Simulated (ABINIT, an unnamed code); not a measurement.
# Quasiparticle gap of Ca3BiN (Pm-3m) in ABINIT, part 3 of 3

Wanted: ground state, empty states, screening and self-energy for Ca3BiN (Pm-3m).

ABINIT 10.8.3; LDA and many-body steps on it, plane waves. Known limits of the many-body steps: not at the basis limit; exchange with frozen shells missing; screening runs away on this mesh; no spin-orbit coupling; coarse k mesh.

So far. Step 4 (Empty states on the mesh, 2×2×2 mesh, 90 bands): On this mesh the gap is 0.337 eV. Step 5 (Screening, 2×2×2 mesh, 82 bands, screening to 98 eV): Local fields lower ε∞ by 16 %. The value itself is an artefact of the mesh, where one narrow direct gap carries too much weight.

## (6) Self-energy, 2×2×2 mesh, 82 bands, screening to 98 eV

The self-energy is evaluated for the states that the input lists, and the levels follow from it, in one-shot runs by the linearised quasiparticle equation.

This step: G0W0 on LDA, plane waves, norm-conserving pseudopotentials.

Input file run.abi:

```
acell 3*1.0 Angstrom
rprim 
  4.888400000000 0.000000000000 0.000000000000
  0.000000000000 4.888400000000 0.000000000000
  0.000000000000 0.000000000000 4.888400000000
ntypat 3
znucl 20 83 7
natom 5
typat 1 1 1 2 3
xred 
  0.000000000000 0.500000000000 0.500000000000
  0.500000000000 0.000000000000 0.500000000000
  0.500000000000 0.500000000000 0.000000000000
  0.000000000000 0.000000000000 0.000000000000
  0.500000000000 0.500000000000 0.500000000000
pp_dirpath "pseudos"
pseudos "Ca.upf, Bi.upf, N.upf"
ecut 36
ngkpt 2 2 2
nshiftk 1
shiftk 0 0 0
kptopt 1
chksymbreak 0
istwfk *1
occopt 1
irdwfk 1
optdriver 4
nband 82
gwcalctyp 0
ecutsigx 36
symsigma 1
nkptgw 1
kptgw 
  0.0000000000 0.0000000000 0.0000000000
bdgw 
  23 27
ecuteps 3.6
irdscr 1
ppmodel 1
indata_prefix "in"
outdata_prefix "out"
tmpdata_prefix "tmp"
```

On the command line:

```sh
$ OMP_NUM_THREADS=1 mpirun -n 4 abinit run.abi > log
```

Numbers of over 12 decimals in the logs are rounded to 6 here.

The program printed:

```text
.Version 10.8.3 of ABINIT. v10.8.2 released Aug 2026.

 Symmetries : space group Pm -3 m (#221); Bravais cP (primitive cubic)
[... echo of the input left out ...]
== DATASET  1 ==================================================================
-   mpi_nproc: 4, omp_nthreads: 1 (-1 if OMP is not activated)

--- !DatasetInfo
iteration_state: {dtset: 1, }
dimensions: {natom: 5, nkpt: 4, mband: 82, nsppol: 1, nspinor: 1, nspden: 1, mpw: 8217, }
cutoff_energies: {ecut:  36.0, pawecutdg:  -1.0, }
electrons: {nelect:   5.00000000E+01, charge:   0.00000000E+00, occopt:   1.00000000E+00, tsmear:   1.00000000E-02, }

 SIGMA: Calculation of the GW corrections

 Based on a program developped by R.W. Godby, V. Olevano, G. Onida, and L. Reining.
 Incorporated in ABINIT by V. Olevano, G.-M. Rignanese, and M. Torrent.
.Using double precision arithmetic ; gwpc =  8

[... cell and pseudopotentials left out ...]
--------------------------------------------------------------------------------

 ==== K-mesh for the wavefunctions ====
 Number of points in the irreducible wedge :     4
[... list of points left out ...]
 Together with 48 symmetry operations and time-reversal symmetry
 yields     8 points in the full Brillouin Zone.

 ==== Q-mesh for screening function ====
 Number of points in the irreducible wedge :     4
[... list of points left out ...]
 Together with 48 symmetry operations and time-reversal symmetry
 yields     8 points in the full Brillouin Zone.

 vcoul_init : cutoff-mode = AUXILIARY_FUNCTION
 q-points for optical limit:   1
     1)      0.000010    0.000020    0.000030
 setmesh: FFT mesh size selected  =    50x   50x   50
          total number of points  =       125000

 Number of electrons calculated from density =   50.0000; Expected =   50.0000
 average of density, n =  0.063427
 r_s =    1.5555
 omega_plasma =   24.2936 [eV]

 === KS Band Gaps ===
  >>>> For spin  1
   Minimum direct gap =   0.3368 [eV], located at k-point      :   0.0000  0.0000  0.0000
   Fundamental gap    =   0.3368 [eV], Top of valence bands at :   0.0000  0.0000  0.0000
                                       Bottom of conduction at :   0.0000  0.0000  0.0000
 SIGMA fundamental parameters:
 PLASMON POLE MODEL  1
 number of plane-waves for SigmaX                 8217
 number of plane-waves for SigmaC and W            251
 number of plane-waves for wavefunctions          8217
 number of bands                                    82
 number of independent spin polarizations            1
 number of spinorial components                      1
 number of k-points in IBZ                           4
 number of q-points in IBZ                           4
 number of symmetry operations                      48
 number of k-points in BZ                            8
 number of q-points in BZ                            8
 number of frequencies for dSigma/dE                 9
 frequency step for dSigma/dE [eV]                0.25
 number of omega for Sigma on real axis              0
 max omega for Sigma on real axis  [eV]           0.00
 zcut for avoiding poles [eV]                     0.10

 EPSILON^-1 parameters (SCR file):
 dimension of the eps^-1 matrix on file            251
 dimension of the eps^-1 matrix used               251
 number of plane-waves for wavefunctions          8217
 number of bands                                    82
 number of q-points in IBZ                           4
 number of frequencies                               2
 number of real frequencies                          1
 number of imag frequencies                          1

 matrix elements of self-energy operator (all in [eV])

 Perturbative Calculation

--- !SelfEnergy_ee
iteration_state: {dtset: 1, }
kpoint     : [   0.000,    0.000,    0.000, ]
spin       : 1
KS_gap     :    0.337
QP_gap     :    1.135
Delta_QP_KS:    0.799
data: !SigmaeeData |
     Band     E0 <VxcDFT>   SigX SigC(E0)      Z dSigC/dE  Sig(E)    E-E0       E
       23   6.020 -13.609 -16.157   2.867   0.778  -0.285 -13.361   0.248   6.268
       24   6.020 -13.609 -16.157   2.867   0.778  -0.285 -13.361   0.248   6.268
       25   6.020 -13.609 -16.157   2.867   0.778  -0.285 -13.361   0.248   6.268
       26   6.357 -10.000  -4.814  -3.881   0.803  -0.246  -8.953   1.047   7.403
       27   6.357 -10.000  -4.814  -3.881   0.803  -0.246  -8.953   1.047   7.403

== END DATASET(S) ==============================================================
================================================================================

 -outvars: echo values of variables after computation  --------
           etotal      0.0000000000E+00
            nband          82
             nkpt           4
          spgroup         221
 [... the other variables as echoed above ...]

 Calculation completed.
```

Numbers from this step:

```yaml
g0w0_gap_on_the_points_computed: 1.135 eV
starting_gap_on_the_mesh: 0.3369 eV
k_of_the_valence_top: 0, 0, 0
k_of_the_conduction_bottom: 0, 0, 0
z_at_the_valence_top: 0.778
z_at_the_conduction_bottom: 0.803
least_direct_g0w0_gap_on_the_computed_points: 1.135 eV
```

The gap on the mesh goes from 0.34 eV to 1.13 eV, a correction of +0.80 eV.

Limits: finite bands, cutoff and mesh; model gap, bands may invert with spin-orbit coupling; exchange with frozen shells missing; no spin-orbit coupling; coarse k mesh. v1 is the top filled band, c1 the lowest empty one. Levels before and after the correction, in eV, zero at the valence-band top of each column:

|  | conduction bottom | valence top |
| --- | --- | --- |
| Kohn-Sham | 0.34 | 0.00 |
| G0W0 | 1.14 | 0.00 |

|  | level | energy (eV) |
| --- | --- | --- |
| Kohn-Sham | Γ v3-v1 | 0.000 |
| Kohn-Sham | Γ c1-c2 | 0.337 |
| G0W0 | Γ v3-v1 | 0.000 |
| G0W0 | Γ c1-c2 | 1.135 |

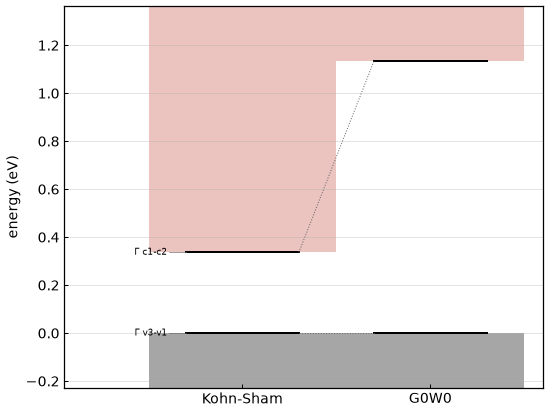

Levels before and after the correction. Shaded: valence and conduction bands.

## (8) Outcome

* LDA gap: 0.34 eV, direct
* G0W0 gap on the mesh: 1.13 eV
* GW settings: 2×2×2 mesh, 82 bands, screening to 98 eV, Godby-Needs plasmon pole
* known limits: not at the basis limit; exchange with frozen shells missing; screening runs away on this mesh; no spin-orbit coupling; coarse k mesh

What this shows: G0W0 moves the gap on the mesh from 0.34 eV to 1.13 eV (+0.80 eV), with Z of 0.78 and 0.80 at the edges. Local fields lower the RPA ε∞ on this mesh from 366.86 to 309.52; a Γ-centred mesh this coarse tends to raise both, most where the direct gap is narrow, while a short band sum lowers them. Only 1 of the mesh's irreducible points was corrected, so a valley elsewhere could overtake. The dearest step here is «bands along the symmetry lines». Bands and cutoff are finite, so the gap is not at the basis limit. The miss can reach some tenths of an eV and take either sign; the mesh is an error of its own. In the G0W0 run levels were corrected at 1 k point alone, so a gap called «on the mesh» is the least over those, and an edge elsewhere would be missed. The 2×2×2 mesh is coarse for this cell, which bears on the long-range parts of exchange and screening. Where an edge is built on 6p states of lead, bismuth or thallium, scalar-relativistic gaps usually stand too wide, by a few tenths to over one eV. The norm-conserving file of at least one element keeps a d shell over frozen s and p shells of the same row. Exchange with those shells is missing from the self-energy, an error of 0.3 to 0.9 eV in cases checked, whose sign depends on which edge lies on those atoms. On this mesh the RPA ε∞ passes 90, more than nearly any semiconductor shows; a coarse mesh does this where one point with a narrow direct gap carries much weight. The screening is then too strong, and the G0W0 gap should not be taken as the material's. The many-body steps are scalar-relativistic: spin-orbit coupling is not in them.

[Paths, hosts, dates, memory and timing lines, banners, echoed tables and standing remarks are left out of the program output.]

[Logs are printed without paths, hosts, clocks, repeated set-up lines and the standing remarks that a program may print on its own settings, such as how far it seeks lower states.]

[Runs of the session that timed out or met a known fault of the program may be left out.]

[Hosts, paths, dates, database ids (printed as entryN), source tags and the programs' standing remarks are cut or masked in the printed files.]

[G0W0 gaps are taken among the corrected bands and points alone; a level outside them can change the order at an edge.]

[Where the unnamed code stands beside ABINIT at settings called matched, ABINIT's density can come from a denser mesh and the files from another edition; pairs whose starting gaps differed by over 0.03 eV were left out, so agreement reads better than it is.]
